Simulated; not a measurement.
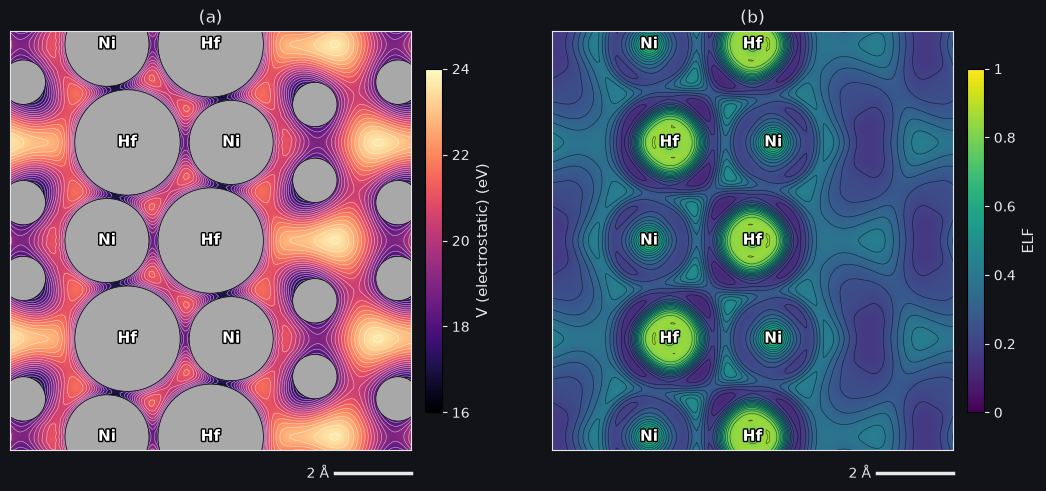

Figure 1: HfNi. (a) electrostatic potential (local pseudopotential plus Hartree) felt by an electron; (b) ELF on the (101) plane of the conventional cell. Grey discs cover the atomic cores in the potential map.

Space group Cmcm; a structure from a database of computed crystals, not necessarily the ambient phase; computed pressure about 5 GPa in this cell; the program warned that a starting moment wasn't kept; spin-polarised, but the moments vanished.

Theory: Kohn-Sham DFT of a periodic cell, PBE, built-in PAW.

Q: What do the fields say about this system?

A: Atoms in the plane: Hf and Ni. Hf–Ni (2.63 Å): the ELF is about 0.25 at the midpoint; no shared electron pair shows on this line. Hf–Ni (2.72 Å): the ELF is about 0.30 at the midpoint. The features right at Hf and Ni lie inside the PAW spheres, where the map follows smoothed inner orbitals and isn't to be read closely. Outside the cores the potential energy rises away from the atoms and is highest about 1.9 Å from the nearest atoms; its zero is arbitrary.

Q: Metal or insulator at this level of theory?

A: It is gapless in this calculation (a metal or semimetal).

Cost: the PBE single point behind this (4 atoms in its input) took 47 s of wall time on 2 threads of Arm Neoverse V1, with a peak memory of 0.76 GiB. Launch command: `dft run input.yaml --threads 2 --pin off --max-ram 5120MiB --backend cpu --events-out ev --progress --plain --runs-dir out`. The host was shared, and the program was a development build.
